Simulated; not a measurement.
**Single-point calculation, with input and output: ZrNiP$_{2}$**

System: ZrNiP$_{2}$ (8 atoms in the cell).
Method: DFT LDA, scalar-relativistic, plane waves, PAW, no spin polarisation.

The structure derives from a Materials Project entry. Figures and captions count atoms from 1; the log counts them from 0 in places.

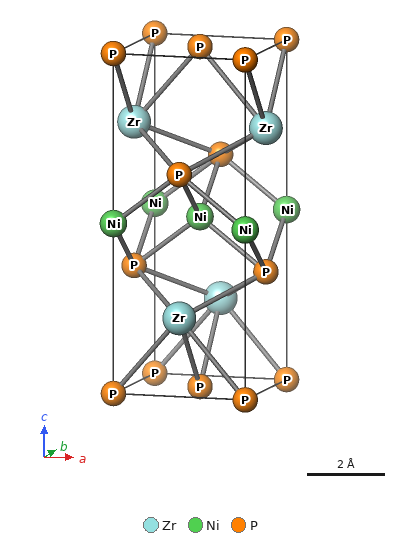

**Figure 1.** The input geometry (ball-and-stick view of the cell of the calculation, seen slightly off an axis). An atom can appear more than once, as a periodic image.

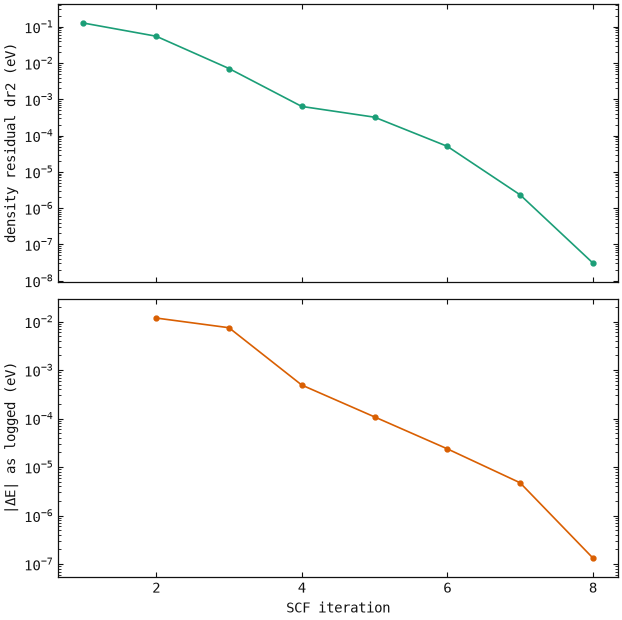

**Figure 2.** Convergence of the self-consistent field: density residual dr2 and size of the energy change against the SCF iteration. The residual falls at every step.

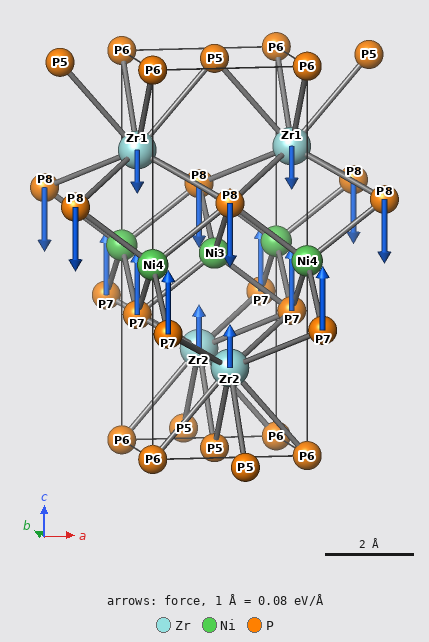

**Figure 3.** Forces on the atoms as blue arrows (ball-and-stick view of the cell of the calculation, seen slightly off an axis; bonded neighbours outside the cell are drawn too; atoms are numbered from 1 in the order of the input). The largest act on P7, P8 (0.12 eV/Å); Zr1, Zr2 (0.08 eV/Å). The geometry is not a stationary point of this energy.

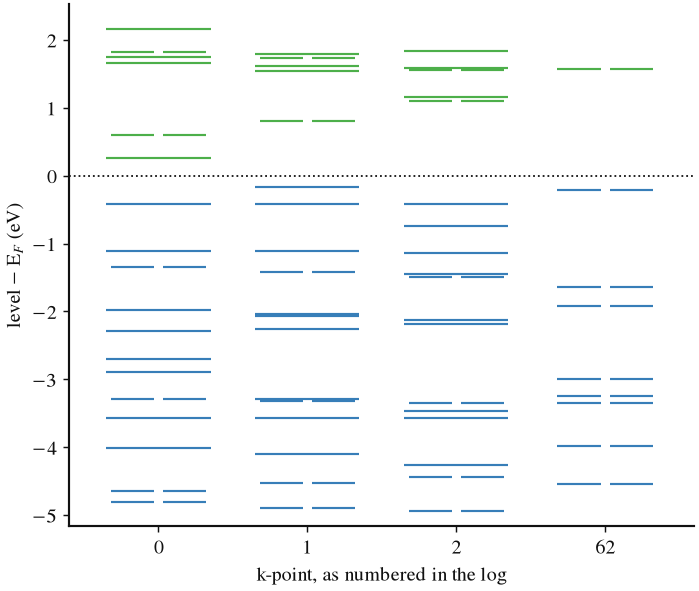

**Figure 4.** Kohn–Sham levels near the Fermi level (dotted) at the few k-points that the log prints; levels within 0.02 eV of each other stand side by side. The system is metallic on the full mesh.

The input and output of the run follow.

### Input
```yaml
crystal:
  lattice:
    - [3.59305445, 0.0, 0.0]
    - [0.0, 3.59305445, 0.0]
    - [0.0, 0.0, 8.95212443]
  atoms:
    - { symbol: Zr, position: [0.0, 0.5, 0.76963251] }
    - { symbol: Zr, position: [0.5, 0.0, 0.23036749] }
    - { symbol: Ni, position: [0.5, 0.5, 0.5] }
    - { symbol: Ni, position: [0.0, 0.0, 0.5] }
    - { symbol: P, position: [0.5, 0.5, 0.0] }
    - { symbol: P, position: [0.0, 0.0, 0.0] }
    - { symbol: P, position: [0.0, 0.5, 0.34685064] }
    - { symbol: P, position: [0.5, 0.0, 0.65314936] }
basis:
  ecutwfc: 420
  fft_grid_basis: typed
kpoints:
  mp_grid: { grid: [10, 10, 4] }
hamiltonian:
  xc: lda
  pseudopotentials: { kind: paw }
scf:
  occupations: { method: gaussian, width: 0.05 }
output:
  forces: true
  stress: true
  eigenvalues: true
  bader: true
  write_density: true
  volumetric_format: npy
```

Launched with:
```bash
dft run input.yaml --threads 2 --pin off --max-ram 4096MiB --backend cpu --events-out ev --progress --plain --runs-dir out
```

### The program's output
```
Engine: dft, aarch64-unknown-linux-gnu
Pseudopotentials: kind: paw
Pseudopotential: Zr, paw, valence charge 12, recommended cutoff 420 eV (normal), Zr.paw
Pseudopotential: Ni, paw, valence charge 18, recommended cutoff 420 eV (normal), Ni.paw
Pseudopotential: P, paw, valence charge 5, recommended cutoff 420 eV (normal), P.paw
Functional definition: SPW92
  exchange = slater_x
  correlation = pw_c
Crystal: 8 atoms, lattice volume = 115.572 Å³
Basis set: ecut = 420 eV, 2213 PW (Γ)
Bands: 48, of which v1, the nominal top of the filled ones, is band 40 counted from 1 (39 counted from 0)
Symmetry: 16 space group operations
Space group: P4/nmm (ITA 129), of the structure as read, at distance tolerance 4.9e-5 Å
k-points: 63 of 400
Non-local potential: Zr, projectors of the file, l = 0: 3, l = 1: 2, l = 2: 2, l = 3: 2
Non-local potential: Ni, projectors of the file, l = 0: 3, l = 1: 2, l = 2: 3, l = 3: 1
Non-local potential: P, projectors of the file, l = 0: 2, l = 1: 2, l = 2: 2
PAW form: soft (Blöchl's): semilocal exchange-correlation on the pseudo side does not see the compensation charge
PAW frozen core: Zr, regenerated for the run's functional, and the local potential with it (the file was generated under x = pbe(κ = 0.804, μ = 0.2195149727645171), c = pbe(β = 0.06672455060314922))
PAW frozen core: Ni, regenerated for the run's functional, and the local potential with it (the file was generated under x = pbe(κ = 0.804, μ = 0.2195149727645171), c = pbe(β = 0.06672455060314922))
PAW frozen core: P, regenerated for the run's functional, and the local potential with it (the file was generated under x = pbe(κ = 0.804, μ = 0.2195149727645171), c = pbe(β = 0.06672455060314922))
PAW one-centre angular grid: Zr, 590 points (default); XC on 64 Gauss nodes
PAW one-centre angular grid: Ni, 590 points (default); XC on 64 Gauss nodes
PAW one-centre angular grid: P, 110 points (default); XC on 64 Gauss nodes
Initial density: superposition of atomic densities (neutral atoms: chi_scale 0, normalization atom), corrected by the library's trained network
Initial wavefunctions: pseudopotential atomic-orbital guess
Functional: x = slater, c = lda
SCF iter   1: F=—  HF=-22614.241610 eV  |F-HF|=—  |Δ(HF+E_count)|=         —  Δρ=7.46e-3  dr2=1.27e-1  ethr=1.77e-3  ⟨swp⟩=6.7  Hψ=12182  notcnv=0  defer=4
preconditioner: auto → Kerker (q_TF=auto, 2.566 Å⁻¹)  [metal: Δε(μ)=0.022 eV  Ē_g=6.641 eV  σ=0.050 eV  W_gap=0.24  n_scr=30 (ndim 8)  ℏωp=23.9 eV  f_vac=0.000  D(μ)=1.67/eV (n_scr^D=4)]
SCF iter   2: F=—  HF=-22614.229767 eV  |F-HF|=—  |Δ(HF+E_count)|=   1.18e-2  Δρ=4.27e-3  dr2=5.50e-2  ethr=1.59e-4  ⟨swp⟩=2.0  Hψ=3802  notcnv=0  defer=87
SCF iter   3: F=—  HF=-22614.222320 eV  |F-HF|=—  |Δ(HF+E_count)|=   7.45e-3  Δρ=1.17e-3  dr2=7.08e-3  ethr=6.87e-5  ⟨swp⟩=2.5  Hψ=4352  notcnv=0  defer=87
SCF iter   4: F=—  HF=-22614.221830 eV  |F-HF|=—  |Δ(HF+E_count)|=   4.90e-4  Δρ=6.72e-4  dr2=6.37e-4  ethr=8.85e-6  ⟨swp⟩=1.5  Hψ=3008  notcnv=0  defer=87
SCF iter   5: F=—  HF=-22614.221723 eV  |F-HF|=—  |Δ(HF+E_count)|=   1.08e-4  Δρ=3.82e-4  dr2=3.22e-4  ethr=7.97e-7  ⟨swp⟩=2.0  Hψ=4174  notcnv=0  defer=87
SCF iter   6: F=—  HF=-22614.221699 eV  |F-HF|=—  |Δ(HF+E_count)|=   2.37e-5  Δρ=1.34e-4  dr2=5.06e-5  ethr=4.02e-7  ⟨swp⟩=1.0  Hψ=2885  notcnv=0  defer=47
automatic band count: iteration 6 solves 47 bands in place of 48: the levels show a gap, and the empty bands left out lie too high to hold charge; the band table lists the bands solved (type scf.n_extra_bands for more)
SCF iter   7: F=—  HF=-22614.221694 eV  |F-HF|=—  |Δ(HF+E_count)|=   4.73e-6  Δρ=3.66e-5  dr2=2.33e-6  ethr=6.33e-8  ⟨swp⟩=1.6  Hψ=2976  notcnv=0  defer=50
SCF iter   8: F=-22614.221694 eV  HF=-22614.221694 eV  |F-HF|=2.43e-8  |Δ(HF+E_count)|=   1.33e-7  Δρ=4.51e-6  dr2=3.07e-8  ethr=1.25e-10  ⟨swp⟩=7.6  Hψ=13973  notcnv=0
SCF 1 converged in 8 iterations: F = -22614.221694 eV  dr2 = 3.07e-8
  greatest PAW one-centre occupation: 1.002 electrons in one spin orbital (limit 2), on the Ni atom at site 3 (counted from 0), in its partial waves of l = 1
SCF converged after 8 iterations
Free energy (F): -22614.221694 eV
Harris-Foulkes:  -22614.221694 eV  (|F-HF|=2.43e-8)
Internal energy: -22614.219966 eV  (E = F + TS)
E sigma→0 (E₀):  -22614.220830 eV
Entropy (-TS):   -0.001729 eV (-0.216 meV/atom)
Fermi energy:    14.737762 eV
--- Per-component energies (eV) ---
  E_band       = -733.190256
  E_kinetic    = 1534.950997
  E_local      = -14690.997256  (includes V_loc(G=0)·N_el)
  E_nonlocal   = 1587.121029
  E_hartree    = 6476.291052
  E_xc         = -745.192801
  E_vxc        = -857.381255  (∫ρ·V_xc dr)
  E_paw        = -10989.010257  (= ΣΔE_a)
  E_vpaw       = -1259.442834  (= ΣTr[D̂ρ^β])
  E_aug_tail   = 0.000931  (compensation charges beyond the density's cutoff)
  E_ewald      = -5789.462110
  E_core_change = 2.078449  (= ΣΔE_core)
  E_smearing   = -0.001729  (= −TS)
  E_closure    = 0.000000  (closes the sum)
  Σ components = -22614.221694   (vs F -22614.221694, Δ=0.00e0)
--- Forces (eV/Å), atoms counted from 1 ---
  atom   1  Zr    -0.00000000     0.00000000    -0.08086056
  atom   2  Zr     0.00000000     0.00000000     0.08086056
  atom   3  Ni    -0.00000000     0.00000000     0.00000000
  atom   4  Ni     0.00000000     0.00000000     0.00000000
  atom   5  P      0.00000000     0.00000000    -0.00000000
  atom   6  P     -0.00000000     0.00000000     0.00000000
  atom   7  P      0.00000000     0.00000000     0.11880151
  atom   8  P     -0.00000000     0.00000000    -0.11880151
  max |Σ_I F_I| component: 5.55e-17 eV/Å
--- Stress (GPa, compression-positive) ---
       -6.733693      -0.000000       0.000000
       -0.000000      -6.733693      -0.000000
        0.000000      -0.000000      -7.917865
  P = ⅓ Tr σ = -7.1284 GPa (-71.284 kbar)
--- Band table (eV; the first three rows and the last of 63) ---
  k-point 0: bands = ["-87.8598", "-87.8416", "-48.7615", "-48.7419", "-48.7232", "-48.7232", "-48.6330", "-48.6330", "-34.2656", "-34.2649", "-12.5078", "-12.4667", "-12.2990", "-12.2990", "-12.2966", "-12.2966", "0.3299", "1.9429", "3.0624", "8.1995", "8.3689", "8.4224", "9.9334", "9.9334", "10.0878", "10.0878", "10.7261", "11.1734", "11.4548", "11.4548", "11.8514", "12.0338", "12.4468", "12.7635", "13.3877", "13.3877", "13.6253", "14.3134", "14.9971", "15.3329", "15.3329", "16.4047", "16.4801", "16.5575", "16.5575", "16.8936", "17.3098"]
  k-point 1: bands = ["-87.8598", "-87.8416", "-48.7615", "-48.7420", "-48.7232", "-48.7232", "-48.6330", "-48.6330", "-34.2656", "-34.2650", "-12.5049", "-12.4696", "-12.2991", "-12.2991", "-12.2965", "-12.2965", "0.3658", "1.8041", "3.2004", "7.8319", "8.2055", "9.0587", "9.8457", "9.8457", "10.2086", "10.2086", "10.6318", "11.1734", "11.4237", "11.4237", "11.4476", "12.4782", "12.6669", "12.6988", "13.3156", "13.3156", "13.6227", "14.3134", "14.5777", "15.5478", "15.5478", "16.2736", "16.3518", "16.4708", "16.4708", "16.5364", "17.5047"]
  k-point 2: bands = ["-87.8598", "-87.8416", "-48.7616", "-48.7419", "-48.7232", "-48.7232", "-48.6330", "-48.6330", "-34.2654", "-34.2651", "-12.5015", "-12.4731", "-12.2992", "-12.2992", "-12.2964", "-12.2964", "0.4056", "1.6806", "3.3208", "7.6048", "8.2116", "9.4356", "9.7960", "9.7960", "10.2944", "10.2944", "10.4773", "11.1735", "11.2763", "11.3891", "11.3891", "12.5479", "12.6132", "13.2513", "13.2513", "13.2938", "13.5915", "13.9943", "14.3134", "15.8405", "15.8405", "15.8920", "16.2968", "16.2968", "16.3206", "16.5707", "17.6633"]
  k-point 62: bands = ["-87.8507", "-87.8507", "-48.7516", "-48.7516", "-48.7340", "-48.7340", "-48.6246", "-48.6246", "-34.2402", "-34.2402", "-12.4856", "-12.4856", "-12.4796", "-12.4796", "-12.4215", "-12.4215", "3.7013", "3.7013", "4.1564", "4.1564", "7.2846", "7.2846", "8.0758", "8.0758", "10.2001", "10.2001", "10.7488", "10.7488", "11.3872", "11.3872", "11.4886", "11.4886", "11.7373", "11.7373", "12.8169", "12.8169", "13.0944", "13.0944", "14.5228", "14.5228", "16.3127", "16.3127", "17.9332", "17.9332", "18.0943", "18.0943", "18.6292"]
--- Bader charges: 8 sites ---
  site symbol  charge [e]  shift [e]
     0     Zr      1.5493     0.0004
     1     Zr      1.5493     0.0004
     2     Ni     -0.0784     0.0054
     3     Ni     -0.0785     0.0054
     4      P     -0.6058     0.0003
     5      P     -0.6058     0.0003
     6      P     -0.8651     0.0056
     7      P     -0.8651     0.0056
  estimated error of the sums over rays = 6.3e-4 e
```

### Summary

```csv
quantity,value
outcome,converged
space group (tolerance 0.01 Å),P4/nmm (129)
electrons treated,80
free energy,−22614.2217 eV
Fermi energy,14.738 eV
gap on the k-point mesh,none (metallic)
pressure,−7.13 GPa
largest force (length of the vector),0.119 eV/Å
hardware,"2 threads of Arm Neoverse N1, 98 GiB of memory available, shared host"
wall time,61 s (CPU time 2 min)
peak memory,0.55 GiB
```

### Notes

The run has no spin polarisation, so a magnetic state may lie lower. The cell is under a tension of 7.1 GPa at this level, so it is not at its equilibrium volume.
